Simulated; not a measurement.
# ZrAl₂: crystal structure

ZrAl₂, hexagonal, space group P6₃/mmc (No. 194), with a = 5.281 Å and c = 8.730 Å. The picture shows the structure after relaxing cell and atoms with r²SCAN.

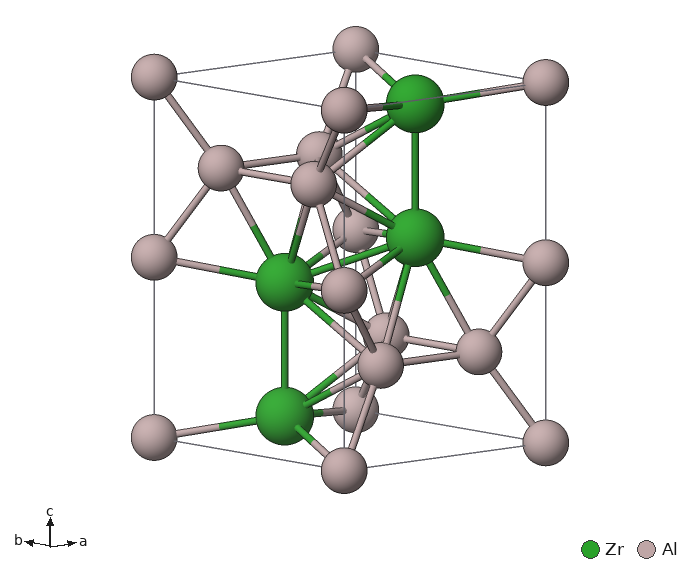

The frame is the conventional cell.

Around each Zr lie four Zr, at the corners of a tetrahedron, 3.24–3.25 Å away. Each Al has six Zr and six Al neighbours, 2.58–3.12 Å away, at the corners of a distorted icosahedron.

With 4 formula units in a cell of 210.9 Å³ the density is 4.57 g/cm³. The structure is taken as given: this run doesn't tell whether it is the form that the compound takes at room conditions.

Measured cost: 50 s on 4 threads of Arm Neoverse V2, shared host (cell relaxation, r2SCAN, ZrAl2, 12 atoms, k-mesh 9×9×5, cutoff 500 eV).
